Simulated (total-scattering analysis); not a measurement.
# Glassy 26SiO₂–38TiO₂–35ZrO₂ (mol %): neighbours and angles

Glassy 26SiO₂–38TiO₂–35ZrO₂ (mol %) at 300 K, in a periodic box of 900 atoms; classical molecular dynamics, Morse and Coulomb pair potential with partial charges (Pedone, Malavasi, Menziani, Cormack and Segre, J. Phys. Chem. B 110, 11780 (2006)). The density is 3.66 g/cm³. All curves are averages over 8.0 ps. How it was made: 900 atoms placed at random at 3.79 g/cm³, melted at 4000 K for 8 ps, cooled at 200 K/ps. So fast a quench leaves no time for crystals.

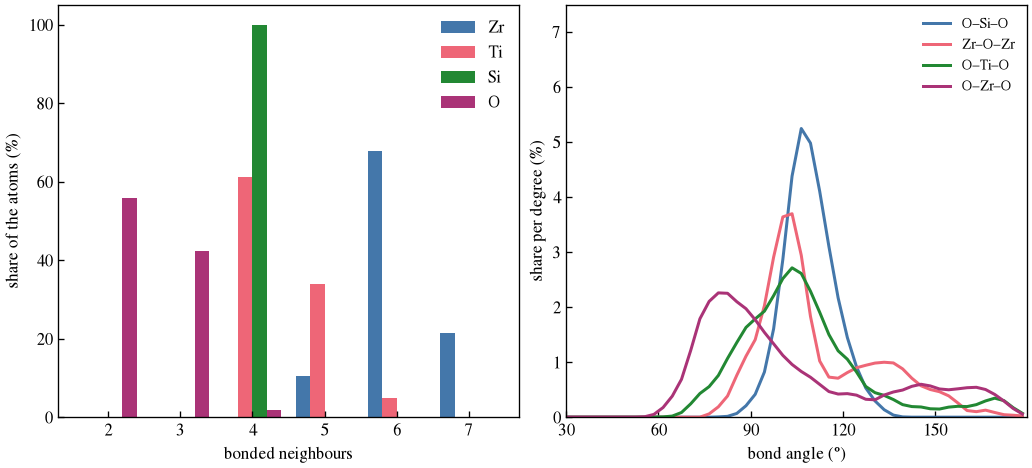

Two atoms count as bonded up to 2.04 Å for Si–O, 2.58 Å for Ti–O and 2.80 Å for Zr–O, each the first minimum of its pair function. 68 % of the Zr atoms have six neighbours (6.12 on average). 61 % of the Ti atoms have four neighbours (4.43 on average). All Si atoms have four neighbours. The O–Si–O angle is most often about 107°, near the 109.5° in a regular tetrahedron. The Zr–O–Zr angle is most often about 102°. The O–Ti–O angle is most often about 104°. By bridging oxygens the silicon atoms divide into 30 % Q⁰, 43 % Q¹, 20 % Q² and 6 % Q³, the groups that ²⁹Si NMR tells apart.

Unless a measurement is named, the values are calculated.

Run time: 1.8 min on 1 thread of Arm Neoverse V1, shared host (LAMMPS, dynamics of 20867 steps in all, Zr106Ti115Si79O600, 900 atoms).
